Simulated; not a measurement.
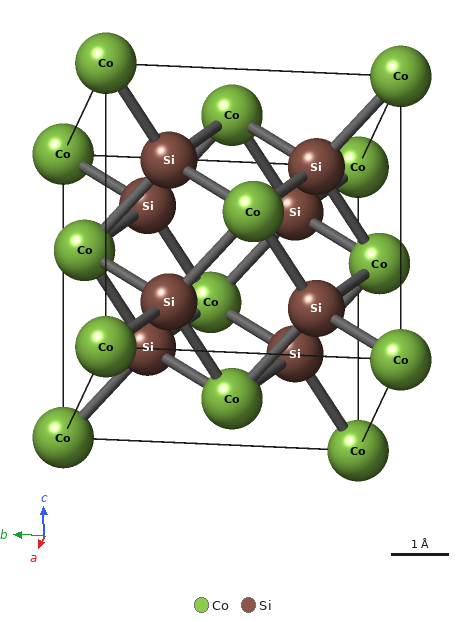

Figure 1. The structure (ball-and-stick view of the cell 4 times as large as that of the calculation, set on its symmetry axes, seen at an oblique angle). An atom can appear more than once, as a periodic image.

## CoSi$_{2}$: single-point calculation

System: CoSi$_{2}$ (Fm-3m, 3 atoms in the cell).
Method: DFT, RPBE, plane waves, PAW, no spin polarisation.

The structure derives from an entry of the Crystallography Open Database.

The program's output:
```
Warning: crystal.symmetry: narrowed to the stabiliser of the k-point mesh — unitary ops 48 → 4; excluded 44 operations that carry a point of the 9×9×11 mesh (shift [0, 0, 0]) off the mesh (the run samples exactly the mesh kpoints.mp_grid names, as under crystal.symmetry.detect: false, and its converged state has the mesh's symmetry, not the crystal's; ε∞, the Born charges and the force constants of a linear response (`dielectric:` by the response, `phonons.method: dfpt`) are averaged over those of the crystal's operations that the state keeps within a tolerance, where `mesh_tensors`, `unaveraged_element` or `gamma_mean_max_change_ev_ang2` stands beside them; a row that `dielectric.field_direction` solves alone is averaged likewise, with nothing beside; a Γ-centred mesh of equal divisions is mapped onto itself by every operation and keeps the whole group, as does a half-shifted one under kpoints.further_shifts: images)
Engine: dft, x86_64-unknown-linux-gnu
Pseudopotentials: kind: paw
Pseudopotential: Co, paw, valence charge 17, recommended cutoff 420 eV (normal), Co.paw
Pseudopotential: Si, paw, valence charge 4, recommended cutoff 420 eV (normal), Si.paw
Functional definition: RPBE
  parameter kappa = 0.804
  parameter beta = 0.06672455060314922
  exchange = rpbe_x(kappa = kappa, mu = beta*pi^2/3)
  correlation = pbe_c(beta = beta)
Crystal: 3 atoms, lattice volume = 37.483 Å³
Basis set: ecut = 700 eV, 1591 PW (Γ), exchange–correlation on 72×72×72 points (8 copies of the dense FFT grid, shifted against one another)
Bands: 17, of which v1, the nominal top of the filled ones, is band 13 counted from 1 (12 counted from 0)
Symmetry: 4 space group operations
k-points: 250 of 891
Non-local potential: Co, projectors of the file, l = 0: 3, l = 1: 2, l = 2: 3, l = 3: 1
Non-local potential: Si, projectors of the file, l = 0: 2, l = 1: 2, l = 2: 2
PAW form: soft (Blöchl's): semilocal exchange-correlation on the pseudo side does not see the compensation charge
PAW frozen core: Co, regenerated for the run's functional, and the local potential with it (the file was generated under x = pbe(κ = 0.804, μ = 0.2195149727645171), c = pbe(β = 0.06672455060314922))
PAW frozen core: Si, regenerated for the run's functional, and the local potential with it (the file was generated under x = pbe(κ = 0.804, μ = 0.2195149727645171), c = pbe(β = 0.06672455060314922))
PAW one-centre angular grid: Co, 590 points (default); XC on 64 Gauss nodes
PAW one-centre angular grid: Si, 110 points (default); XC on 64 Gauss nodes
Initial density: superposition of atomic densities (neutral atoms: chi_scale 0, normalization atom), corrected by the library's trained network
Initial wavefunctions: pseudopotential atomic-orbital guess
Functional: x = rpbe, c = pbe(β = 0.06672455060314922)
SCF iter   1: F=—  HF=-6410.062836 eV  |F-HF|=—  |Δ(HF+E_count)|=         —  Δρ=4.61e-3  dr2=8.64e-3  ethr=1.77e-3  ⟨swp⟩=5.1  Hψ=22058  notcnv=0
preconditioner: auto → Kerker (q_TF=auto, 2.550 Å⁻¹)  [metal: Δε(μ)=0.005 eV  Ē_g=8.365 eV  σ=0.100 eV  W_gap=0.03  n_scr=14 (ndim 8)  ℏωp=25.0 eV  f_vac=0.003  D(μ)=1.01/eV (n_scr^D=8)]
SCF iter   2: F=—  HF=-6410.062423 eV  |F-HF|=—  |Δ(HF+E_count)|=   4.13e-4  Δρ=2.93e-3  dr2=3.98e-3  ethr=3.46e-5  ⟨swp⟩=1.9  Hψ=6679  notcnv=0
SCF iter   3: F=—  HF=-6410.062378 eV  |F-HF|=—  |Δ(HF+E_count)|=   4.45e-5  Δρ=1.72e-3  dr2=6.69e-4  ethr=1.59e-5  ⟨swp⟩=2.3  Hψ=6133  notcnv=0
SCF iter   4: F=—  HF=-6410.062386 eV  |F-HF|=—  |Δ(HF+E_count)|=   7.71e-6  Δρ=7.41e-4  dr2=1.54e-4  ethr=2.68e-6  ⟨swp⟩=2.2  Hψ=5771  notcnv=0
SCF iter   5: F=—  HF=-6410.062400 eV  |F-HF|=—  |Δ(HF+E_count)|=   1.44e-5  Δρ=4.46e-4  dr2=5.88e-5  ethr=6.15e-7  ⟨swp⟩=2.2  Hψ=6223  notcnv=0
SCF iter   6: F=—  HF=-6410.062407 eV  |F-HF|=—  |Δ(HF+E_count)|=   6.97e-6  Δρ=3.89e-4  dr2=3.84e-5  ethr=2.35e-7  ⟨swp⟩=1.4  Hψ=4278  notcnv=0
SCF iter   7: F=—  HF=-6410.062409 eV  |F-HF|=—  |Δ(HF+E_count)|=   1.56e-6  Δρ=3.37e-5  dr2=2.71e-7  ethr=1.54e-7  ⟨swp⟩=1.9  Hψ=5170  notcnv=0
SCF iter   8: F=-6410.062409 eV  HF=-6410.062409 eV  |F-HF|=3.77e-9  |Δ(HF+E_count)|=   2.45e-7  Δρ=6.61e-6  dr2=9.78e-9  ethr=4.00e-10  ⟨swp⟩=6.5  Hψ=20674  notcnv=0
SCF 1 converged in 8 iterations: F = -6410.062409 eV  dr2 = 9.78e-9
  greatest PAW one-centre occupation: 1.000 electrons in one spin orbital (limit 2), on the Co atom at site 0 (counted from 0), in its partial waves of l = 0
SCF converged after 8 iterations
Free energy (F): -6410.062409 eV
Harris-Foulkes:  -6410.062409 eV  (|F-HF|=3.77e-9)
Internal energy: -6410.057474 eV  (E = F + TS)
E sigma→0 (E₀):  -6410.059942 eV
Entropy (-TS):   -0.004935 eV (-1.645 meV/atom)
Fermi energy:    13.378570 eV
--- Per-component energies (eV) ---
  E_band       = -273.954083
  E_kinetic    = 549.412527
  E_local      = -4066.664029  (includes V_loc(G=0)·N_el)
  E_nonlocal   = 499.843069
  E_hartree    = 1772.698067
  E_xc         = -275.101217
  E_vxc        = -305.952307  (∫ρ·V_xc dr)
  E_paw        = -2552.684346  (= ΣΔE_a)
  E_vpaw       = -495.995396  (= ΣTr[D̂ρ^β])
  E_aug_tail   = 0.000005  (compensation charges beyond the density's cutoff)
  E_ewald      = -2337.467262
  E_core_change = -0.094286  (= ΣΔE_core)
  E_smearing   = -0.004935  (= −TS)
  E_closure    = -0.000000  (closes the sum)
  Σ components = -6410.062409   (vs F -6410.062409, Δ=0.00e0)
--- Forces (eV/Å), atoms counted from 1 ---
  atom   1  Co     0.00000000     0.00000000     0.00000000
  atom   2  Si     0.00322117     0.00185974    -0.00796180
  atom   3  Si    -0.00322117    -0.00185974     0.00796180
  max |Σ_I F_I| component: 1.73e-18 eV/Å
--- Stress (GPa, compression-positive) ---
        8.190868      -0.001924      -0.015143
       -0.001924       8.193090      -0.008743
       -0.015143      -0.008743       8.242611
  P = ⅓ Tr σ = 8.2089 GPa (82.089 kbar)
--- Band table (eV; the first three rows and the last of 250) ---
  k-point 0: bands = ["-81.5440", "-44.7867", "-44.7832", "-44.7817", "0.0478", "9.1901", "9.1912", "9.1913", "11.3996", "11.4007", "14.4793", "16.8037", "16.8045", "16.8048", "16.9201", "16.9216", "16.9220"]
  k-point 1: bands = ["-81.5440", "-44.7869", "-44.7833", "-44.7818", "0.1759", "8.8906", "9.2367", "9.2370", "11.3606", "11.3617", "14.4701", "15.3839", "16.0340", "16.0343", "17.7281", "17.7282", "18.5632"]
  k-point 2: bands = ["-81.5440", "-44.7875", "-44.7834", "-44.7819", "0.5574", "8.0926", "9.3596", "9.3599", "11.2817", "11.2827", "13.3707", "15.2217", "15.2221", "15.5097", "17.7478", "17.7480", "18.4744"]
  k-point 249: bands = ["-81.5440", "-44.7879", "-44.7838", "-44.7837", "3.5140", "4.1800", "9.3468", "9.7463", "10.7993", "11.4931", "11.6651", "12.6191", "12.9023", "15.8483", "17.1734", "17.8682", "18.8073"]
```

The run was set up as follows.

Input:
```yaml
crystal:
  lattice:
    - [3.7565103798, 0.0, 0.0]
    - [-1.8782551899, 3.2532334184, 0.0]
    - [1.8782551899, 1.0844111395, 3.0671778813]
  atoms:
    - { symbol: Co, position: [0.0, 0.0, 0.0] }
    - { symbol: Si, position: [0.5, 0.75, 0.75] }
    - { symbol: Si, position: [0.5, 0.25, 0.25] }
basis:
  ecutwfc: "700 eV"
kpoints:
  mp_grid: { grid: [9, 9, 11] }
hamiltonian:
  xc: rpbe
scf:
  occupations: { method: gaussian, width: 0.1 }
output:
  forces: true
  eigenvalues: true
  stress: true
```

Launch command:
```bash
dft run input.yaml --threads 4 --pin off --max-ram 10240MiB --backend cpu --events-out ev --progress --plain --runs-dir out
```

Key numbers:

```json
{"quantity": "outcome", "value": "converged"}
{"quantity": "space group (tolerance 0.01 Å)", "value": "Fm-3m (225)"}
{"quantity": "electrons treated", "value": "25"}
{"quantity": "free energy", "value": "−6410.0624 eV"}
{"quantity": "Fermi energy", "value": "13.379 eV"}
{"quantity": "gap on the k-point mesh", "value": "none (metallic)"}
{"quantity": "pressure", "value": "8.21 GPa"}
{"quantity": "largest force (length of the vector)", "value": "0.009 eV/Å"}
{"quantity": "hardware", "value": "4 threads of AMD EPYC (Zen 5), 32 GiB of memory available, shared host"}
{"quantity": "wall time", "value": "1.6 s (CPU time 5.7 s)"}
{"quantity": "peak memory", "value": "0.66 GiB"}
```

Settings chosen away from the usual ones: basis.ecutwfc set to 700 eV (from 420); hamiltonian.xc set to rpbe (from pbesol). The program warns: the k-point mesh lowers the symmetry that the run can use. The run has no spin polarisation, so a magnetic state may lie lower. The cell is under a pressure of 8.2 GPa at this level, so it is not at its equilibrium volume.
